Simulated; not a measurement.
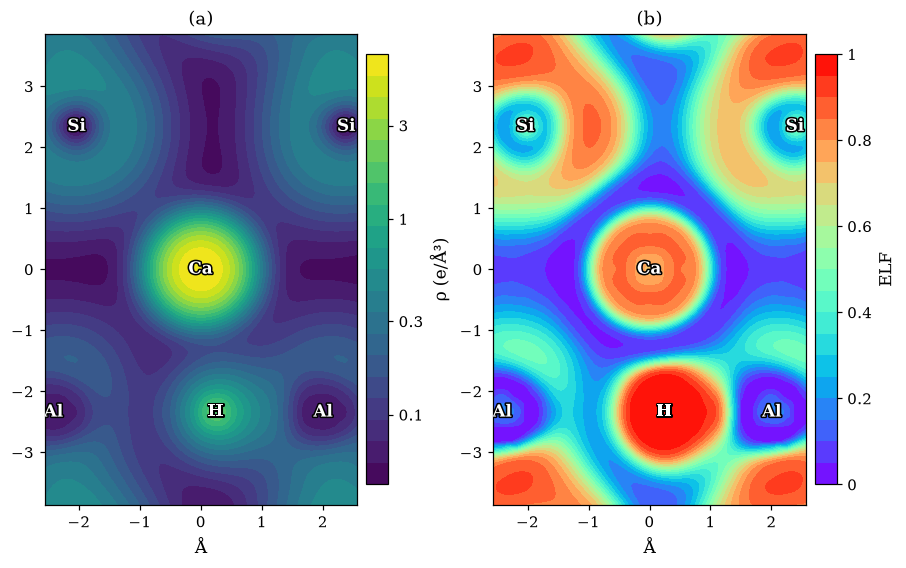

The picture shows: CaAlSiH. (a) valence electron density; (b) ELF on the (110) plane of the conventional cell.

Space group P3m1; a structure from a database of computed crystals, not necessarily the ambient phase; changed on purpose from its base cell (mode 4 frozen in at -0.059 Å, equal normal strain along x, y and z -0.0083).

Method: DFT LDA, scalar-relativistic, plane waves, PAW.

In a PAW calculation such maps are meaningful between the atoms, not at the nuclei.

> What do the fields say about this system?

The section cuts through Ca, Al, Si and H sites.
Al–H (1.76 Å): the density is about 0.34 e/Å³ at the midpoint; the ELF climbs to about 1 towards the hydrogen.
Ca–H (2.35 Å): ρ at the midpoint is about 0.18 e/Å³; the ELF climbs to about 1 towards the hydrogen.
Ca–Si (3.11 Å): ρ at the midpoint is about 0.14 e/Å³; the ELF peaks at about 0.75 in the valence shell of Si, 1.0 Å from its nucleus, and drops to about 0.10 between the two atoms.
Ca–Si (3.34 Å): the density is about 0.12 e/Å³ at the midpoint, with its minimum of 0.1 e/Å³ about 1.5 Å from Ca; the ELF peaks at about 0.75 in the valence shell of Si, 1.1 Å from its nucleus, and drops to about 0.05 between the two atoms.
Between the atoms the lowest density in this plane is 0.05 e/Å³.
The features right at Ca lie inside the PAW spheres, where the map follows smoothed inner orbitals and isn't to be read closely.

The LDA single point behind this (4 atoms in its input) took 5.6 s of wall time on one thread of Intel Xeon 6975P-C (Granite Rapids), with a peak memory of 0.46 GiB. The command was `dft run input.yaml --threads 1 --pin off --max-ram 2048MiB --backend cpu --events-out ev --progress --plain --runs-dir out`. The host was shared with other jobs. The program was a development build.
